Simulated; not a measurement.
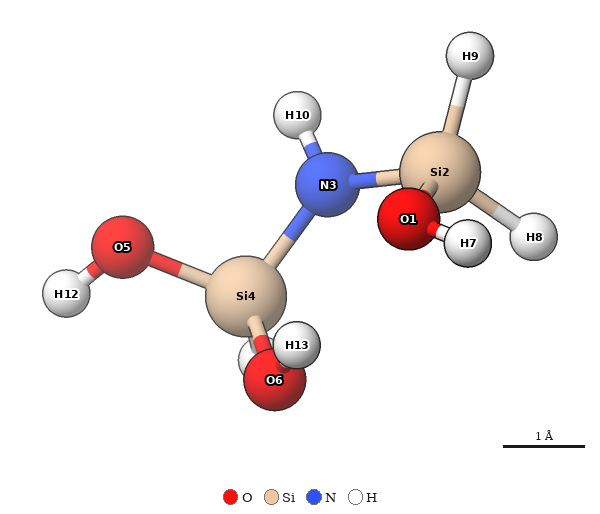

Fig. 1: The structure (ball-and-stick view, seen at a tilt; atoms are numbered from 1 in the order of the input).

Si$_{2}$NH$_{7}$O$_{3}$ (charge −2): single-point calculation

The run: single-point calculation of Si$_{2}$NH$_{7}$O$_{3}$, charge −2. Method and program: RKS PBE0-d3bjatm/6-31++G**.

Some settings of this run were made unusual or wrong on purpose. The geometry comes from this level: PBE0-D4/def2-TZVP. Figures and captions count atoms from 1; the log counts them from 0 in places.

## The input
```yaml
crystal:
  periodic: [false, false, false]
  atoms:
    - {symbol: O, position_ang: [-0.302277, -0.598087, 2.034517]}
    - {symbol: Si, position_ang: [0.498146, -1.413021, 0.829054]}
    - {symbol: N, position_ang: [0.812050, -0.293456, -0.423335]}
    - {symbol: Si, position_ang: [-0.294697, 0.819327, -1.124493]}
    - {symbol: O, position_ang: [0.572904, 2.201875, -1.293573]}
    - {symbol: O, position_ang: [-1.602646, 0.907700, -0.151127]}
    - {symbol: H, position_ang: [-0.840971, -1.130267, 2.623098]}
    - {symbol: H, position_ang: [-0.381344, -2.536819, 0.410384]}
    - {symbol: H, position_ang: [1.802594, -1.947528, 1.297231]}
    - {symbol: H, position_ang: [1.785115, -0.138945, -0.644271]}
    - {symbol: H, position_ang: [-0.830149, 0.433179, -2.448974]}
    - {symbol: H, position_ang: [0.219079, 2.869828, -1.882189]}
    - {symbol: H, position_ang: [-1.417303, 0.791513, 0.788475]}
basis:
  gaussian: {orbitals: "6-31++G**"}
total_charge: -2
hamiltonian: {xc: {name: PBE0}, dispersion: d3bjatm}
scf: {lower_state_search: full}
output: {forces: true}
```

Run on 2 CPU threads, shared host.

Launched with:
```bash
dft run in.yaml --threads 2 --pin off --events-out ev --progress --plain --max-ram 32768MiB --backend cpu
```

## The program's output
```
Functional definition: PBE0
  name "PBE0"
  cite "Adamo & Barone, J. Chem. Phys. 110, 6158 (1999) doi:10.1063/1.478522"
  cite "Perdew, Burke & Ernzerhof, Phys. Rev. Lett. 77, 3865 (1996) doi:10.1103/PhysRevLett.77.3865"
  parent pbe
  parameter a = 0.25
  parameter kappa = 0.804
  parameter beta = 0.06672455060314922
  exchange = (1 - a)*pbe_x(kappa = kappa, mu = beta*pi^2/3) + a*exact_x
  correlation = pbe_c(beta = beta)
1448 factors; integrals over basis functions are off by at most 1.3e-3 eV
mean field evaluation 1: about -23481.0264 eV, gradient 4.4e1 eV
mean field evaluation 2: about -23481.4342 eV, gradient 4.4e1 eV
mean field evaluation 4: about -23484.8187 eV, gradient 1.4e1 eV
mean field evaluation 8: about -23486.4061 eV, gradient 2.1e0 eV
mean field evaluation 16: about -23486.5377 eV, gradient 1.4e0 eV
mean field evaluation 32: about -23486.1632 eV, gradient 3.6e0 eV
mean field evaluation 64: about -23485.1142 eV, gradient 9.7e0 eV
a density is far from that of the atoms, so the factors are made again for it
1561 factors; integrals over basis functions are off by at most 1.1e-3 eV
mean field -23486.56385719 eV, -863.1153019868 hartree, gradient 3.6e-5 eV, S^2 0.000000; 0 other end points of the search recorded, 0 dependent functions left out
the calculation of the forces begins
reference -23486.56388467 eV, -863.1153029969 hartree; 34, 34 occupied and 130, 130 virtual orbitals, 1561 factors
Total energy: -23486.83756669 eV, -863.1253606256 hartree
Atom 0 at    -0.302277    -0.598087     2.034517 Å, force     0.171909     0.538801    -0.190928 eV/Å
Atom 1 at     0.498146    -1.413021     0.829054 Å, force    -0.001869    -0.275390     0.270873 eV/Å
Atom 2 at     0.812050    -0.293456    -0.423335 Å, force     0.007036    -0.056652    -0.261912 eV/Å
Atom 3 at    -0.294697     0.819327    -1.124493 Å, force     0.315830    -0.142882    -0.112040 eV/Å
Atom 4 at     0.572904     2.201875    -1.293573 Å, force     0.309227     0.050656     0.160794 eV/Å
Atom 5 at    -1.602646     0.907700    -0.151127 Å, force    -0.662515     0.059357     0.084266 eV/Å
Atom 6 at    -0.840971    -1.130267     2.623098 Å, force    -0.394562    -0.359406     0.526755 eV/Å
Atom 7 at    -0.381344    -2.536819     0.410384 Å, force     0.009460    -0.100575    -0.100023 eV/Å
Atom 8 at     1.802594    -1.947528     1.297231 Å, force     0.083574    -0.103772    -0.041854 eV/Å
Atom 9 at     1.785115    -0.138945    -0.644271 Å, force     0.282550     0.065914    -0.135290 eV/Å
Atom 10 at    -0.830149     0.433179    -2.448974 Å, force    -0.043301    -0.063567    -0.083080 eV/Å
Atom 11 at     0.219079     2.869828    -1.882189 Å, force    -0.094126     0.474030    -0.367845 eV/Å
Atom 12 at    -1.417303     0.791513     0.788475 Å, force     0.016786    -0.086515     0.250282 eV/Å
Dipole moment:    -0.153262    -0.377601    -0.834360 e Å
```

## Outcome

- outcome: converged
- total energy: −23486.8376 eV
- mean-field energy: −23486.5639 eV
- dispersion energy: −0.2737 eV
- SCF solution under orbital rotations: stable
- largest force (length of the vector): 0.750 eV/Å
- wall time: 31 s (CPU time 60 s)
- peak memory: 0.55 GiB

## What went wrong

A setting was made wrong on purpose: charge. The run converged all the same; its numbers are those of the faulty input and shouldn't be used.

Hardware used: 2 threads of AMD EPYC 7R13. The machine was shared, and the program was a development build.
